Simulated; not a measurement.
# Magnetic order in a calculation of EuSi₂

EuSi₂ (space group I4₁/amd, No. 141). Collinear spins, PBEsol. Red arrows stand for moments up, blue ones for moments down; the arrows' direction in space is only a way to draw them. Other atoms are drawn small. Thin lines mark a cell that repeats in the calculation.

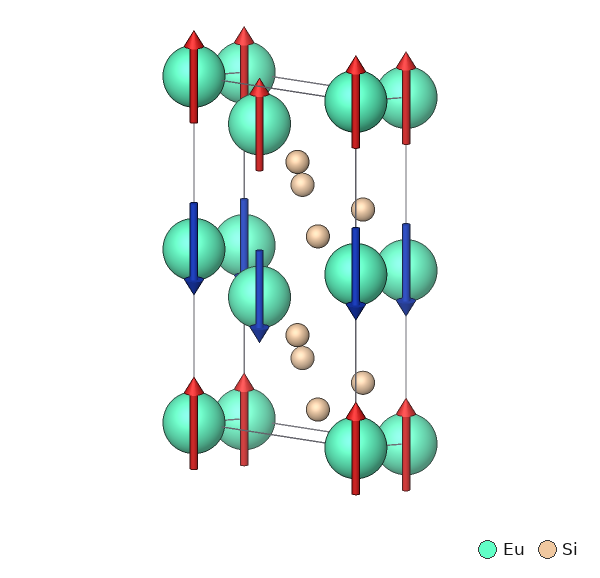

The Eu atoms carry 6.62 μB each, as the program attributes them to the atoms. Counted once each, as many moments point up as down, so the order is antiferromagnetic; the picture shows some atoms more than once. Seen from any one Eu atom, of the 4 Eu at 4.03 Å, 3 are parallel and 1 antiparallel; of the 4 Eu at 4.30 Å, 2 are parallel and 2 antiparallel; of the 8 Eu at 5.90 Å, 2 are parallel and 6 antiparallel. One run doesn't tell whether another order has a lower energy.

Run time: 6.2 min on 4 threads of Arm Neoverse V1, shared host (SCF, PBEsol, spin-polarised, EuSi2, 12 atoms, k-mesh 12×6×12, cutoff 420 eV).
